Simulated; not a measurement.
# GdCuSi: which magnetic order is lowest, part 2 of 2

Does GdCuSi prefer parallel or opposed moments?

Plane-wave spin-polarised DFT; first run at PBEsol with U = 4.8 eV on Gd f; each input names its own settings.

So far, largest site moment (μB): step 2 (start 1: ferro ++) 7.09; step 3 (order 2, typed as antiferro +−) 7.08.

In doubt: warnings of the run leave room for a lower electronic state (step 4), so energies may not be the lowest and differences between runs may mislead.

**4. Start 3: antiferro q=(0,0,1/2) +−+− (continued)**

Level of this step: PBEsol with U = 4.8 eV on Gd f; plane-wave spin-polarised DFT, collinear, default PAW files, self-consistent single point.

Site moment by atom:

| atom | site moment (μB) |
| --- | --- |
| Gd1 | 7.09 |
| Gd2 | -7.09 |
| Gd3 | 7.09 |
| Gd4 | -7.09 |
| Si5 | -0.03 |
| Si6 | 0.03 |
| Si7 | 0.00 |
| Si8 | 0.00 |
| Cu9 | 0.00 |
| Cu10 | 0.00 |
| Cu11 | 0.00 |
| Cu12 | 0.00 |

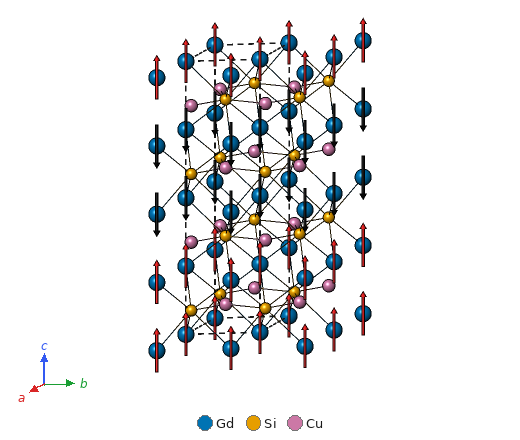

Site moment as arrows, the longest 7.09 μB. Up and down stand for the sign. Arrows give size and sign along the axis of quantisation, drawn up and down the page. The two directions have two colours. Bonds to atoms that aren't drawn are left out. 2×2×1 cells are drawn. Some periodic images of atoms are drawn too.

The run ends antiferromagnetic, with moments up to 7.09 μB, 1.30 meV an atom above the first run in free energy.

**5. Run 4 (antiferro q=(0,1/2,1/2) +−+−)**

This order needs a doubled cell of 12 atoms.

This run holds the same structure in another cell (b 4.124 → 8.248 Å, c 15.522 → 8.789 Å, α 90.0 → 62.0°, β 90.0 → 103.6°).

input.yaml

```yaml
crystal:
  lattice:
    - [4.124157254, 0.0, 0.0]
    - [-4.124157254, 7.1432499024, 0.0]
    - [-2.062078627, 3.5716249512, 7.76089049]
  atoms:
    - { symbol: Gd, position: [0.0, 0.0, 0.0], spin: 7.0 }
    - { symbol: Gd, position: [0.0, 0.5, 0.0], spin: -7.0 }
    - { symbol: Gd, position: [0.0, 0.75, 0.5], spin: 7.0 }
    - { symbol: Gd, position: [0.0, 0.25, 0.5], spin: -7.0 }
    - { symbol: Si, position: [0.66666667, 0.041902555, 0.24952822] }
    - { symbol: Si, position: [0.66666667, 0.541902555, 0.24952822] }
    - { symbol: Si, position: [0.33333333, 0.958097445, 0.75047178] }
    - { symbol: Si, position: [0.33333333, 0.458097445, 0.75047178] }
    - { symbol: Cu, position: [0.33333333, 0.208289435, 0.2500878] }
    - { symbol: Cu, position: [0.33333333, 0.708289435, 0.2500878] }
    - { symbol: Cu, position: [0.66666667, 0.791710565, 0.7499122] }
    - { symbol: Cu, position: [0.66666667, 0.291710565, 0.7499122] }
magnetization:
  spin_polarized: true
kpoints:
  mp_grid: { grid: [10, 5, 10] }
hamiltonian:
  xc: pbesol
  hubbard:
    sites: [{ species: Gd, l: f, u_eff: 4.8 }]
    projectors: ortho-atomic
scf:
  occupations: { method: fermi_dirac, width: 0.15 }
checkpoint:
  write: ground.run
  compress: false
  write_wavefunctions: false
  write_every: 100000
```

Command:

```sh
dft run input.yaml --threads 4 --pin off --max-ram 8192MiB --backend cpu --events-out ev --progress --plain --runs-dir out
```

Numbers of over 12 decimals in the logs are rounded to 6 here.

The program printed:

```text
band count auto-derived: 118 (N_el = 164.0; filled up to band 82; 116 by the electrons, moments and atoms)
Engine: dft, aarch64-unknown-linux-gnu
Pseudopotentials: kind: paw
Pseudopotential: Gd, paw, valence charge 18, recommended cutoff 420 eV (normal), Gd.paw
Pseudopotential: Si, paw, valence charge 4, recommended cutoff 420 eV (normal), Si.paw
Pseudopotential: Cu, paw, valence charge 19, recommended cutoff 420 eV (normal), Cu.paw
Functional definition: PBEsol
  exchange = pbesol_x
  correlation = pbesol_c
Crystal: 12 atoms, lattice volume = 228.635 Å³
[...]
SCF iter   6: F=—  HF=-65761.272451 eV  |F-HF|=—  |Δ(HF+E_count)|=    2.23e0  Δρ=2.38e-2 (↑2.38e-2 ↓2.38e-2)  dr2=3.69e0  dr2_m=6.53e-3  M=-0.000 μB ∫|m|=29.045 μB  β_m=0.55  ethr=5.26e-4  ⟨swp⟩=3.0  Hψ=75883  notcnv=0
SCF iter   7: F=—  HF=-65760.851084 eV  |F-HF|=—  |Δ(HF+E_count)|=   4.21e-1  Δρ=1.33e-2 (↑1.33e-2 ↓1.33e-2)  dr2=1.27e0  dr2_m=5.69e-4  M=-0.000 μB ∫|m|=29.037 μB  β_m=0.78  ethr=5.26e-4  ⟨swp⟩=2.0  Hψ=49428  notcnv=0
SCF iter   8: F=—  HF=-65760.682265 eV  |F-HF|=—  |Δ(HF+E_count)|=   1.69e-1  Δρ=4.41e-3 (↑4.41e-3 ↓4.41e-3)  dr2=1.75e-1  dr2_m=3.71e-4  M=-0.000 μB ∫|m|=29.082 μB  β_m=0.58  ethr=5.26e-4  ⟨swp⟩=2.0  Hψ=45784  notcnv=0
```

It took 6.5 min on 4 threads of Arm Neoverse V1, shared host; peak memory 6.2 GiB.

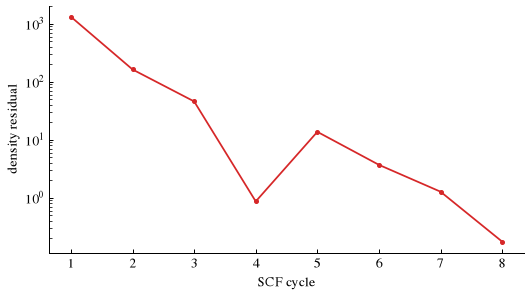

Residual by cycle in this run.

The run was cut off at its time limit.

After 8 cycles the residual stands at 0.17.

**6. The states side by side**

Lowest of the starts tried; no proof of the ground state. The states reached:

| typed order | final state | order kept | energy over the lowest (meV an atom) | energy (meV a magnetic atom) | largest moment (μB) | net moment (μB a cell) | atoms |
| --- | --- | --- | --- | --- | --- | --- | --- |
| ferro ++ | ferromagnetic | yes | 0 | 0 | 7.094 | 14.44 | 6 |
| antiferro q=(0,0,1/2) +-+- | antiferromagnetic | yes | 1.303 | 3.908 | 7.09 | 0 | 12 |
| antiferro +- | antiferromagnetic | yes | 2.35 | 7.051 | 7.083 | -0.002 | 6 |

**7. Check by the couplings**

Couplings from a run on the lowest state (constrained moments), the nearest shells, then any above a tenth of the largest J:

| pair | distance (Å) | mean J (meV) | range within the shell (meV) |
| --- | --- | --- | --- |
| Gd–Gd | 3.88 | 0.403 | 0 |
| Gd–Gd | 4.12 | 0.211 | 0.014 |
| Gd–Gd | 5.66 | 0.0556 | 0 |
| Gd–Gd | 7.14 | -0.157 | 0 |
| Gd–Gd | 7.76 | 0.0568 | 0 |
| Gd–Gd | 8.13 | 0.129 | 0 |
| Gd–Gd | 8.25 | 0.0185 | 0 |
| Gd–Gd | 8.79 | 0.0152 | 0 |
| Gd–Gd | 10.55 | -0.0118 | 0.089 |

With E = −Σ J e·e over ordered pairs, summed pair by pair out to 11.58 Å, the orders cost (meV a magnetic atom):

| typed order | self-consistent | from the couplings |
| --- | --- | --- |
| ferro ++ | 0.0 | 0.0 |
| antiferro q=(0,0,1/2) +-+- | 3.9 | 3.2 |
| antiferro +- | 7.1 | 6.0 |

**8. Summary of results**

```
lowest state found                : ferromagnetic (typed ferro ++)
largest site moment in that state : 7.09 μB
net moment a cell in that state   : 14.4 μB
next state                        : antiferromagnetic, 3.91 meV a magnetic atom higher
```

In words: Of the runs that finished, the ferromagnetic state from the start «ferro ++» lies lowest, with moments up to 7.09 μB, 3.9 meV a magnetic atom below the next, an antiferromagnetic state. The moments on Gd change by no more than 1 % between the orders, so they keep their size. The couplings rank the orders as the self-consistent runs do; the largest miss is 1.05 meV, on an order at 7.05 meV. Not in the ranking, since the run did not finish: «antiferro q=(0,1/2,1/2) +−+−». These are free energies at a smearing of 0.15 eV; extrapolated to zero width the step to the next state is 3.10 meV a magnetic atom.

Caveats: Only free energies at a smearing of 0.15 eV are compared; with states at the Fermi level the differences shift at zero width. Only 3 distinct collinear end states were compared; further patterns, canted and longer-period orders are not in the ranking. The cell is a computed entry of a database, at its computed volume; whether it is the phase that this substance takes at low temperature was not checked, so the results belong to this structure alone. The 4f shell is half filled, so it carries no orbital moment to first order.

[Logs and program files are shortened in this print: banners, set-up blocks, solver, clock and traceback lines can be left out without a mark of their own.]

[Logs are printed without paths, hosts, clocks, repeated set-up lines and the standing remarks that a program may print on its own settings, such as how far it seeks lower states.]

[Hosts, paths, dates, database ids (printed as entryN), source tags and the programs' standing remarks are cut or masked in the printed files.]

[Where a cell is said to come from a database of computed structures, the database is the Materials Project.]
